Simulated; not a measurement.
# The band structure of WSe₂

Two layers of WSe₂; a = 3.290 Å in the plane. These bands were taken from a PBE calculation with spin–orbit coupling by the program (a plane-wave cutoff of 300 eV and 12 × 12 × 1 k-points). Dots are the computed points. Zero is the top of the valence band.

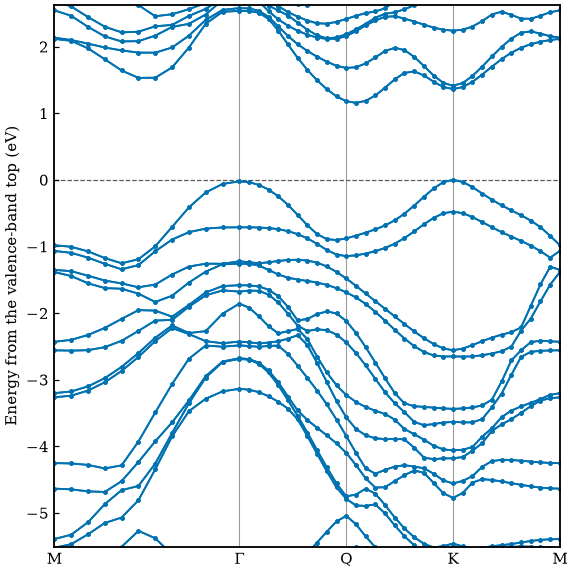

Along this path the valence-band top lies at K and the conduction-band bottom between Q and K (about 9 % of the way from Q). The gap between them is 1.16 eV and indirect; the smallest vertical gap is 1.36 eV, at K. PBE as a rule gives too small a gap, so the measured one is probably larger.

| point | highest filled (eV) | lowest empty (eV) | difference (eV) |
| --- | --- | --- | --- |
| M | −0.98 | 2.12 | 3.10 |
| Γ | −0.02 | 2.54 | 2.56 |
| Q | −0.88 | 1.18 | 2.06 |
| K | 0.00 | 1.36 | 1.36 |

Measured cost: 83 s on 4 threads of Intel Xeon at 2.70GHz, shared host (SCF and bands, PBE+D3(BJ), spin-orbit, WSe2, 6 atoms, k-mesh 12×12×1, cutoff 300 eV).
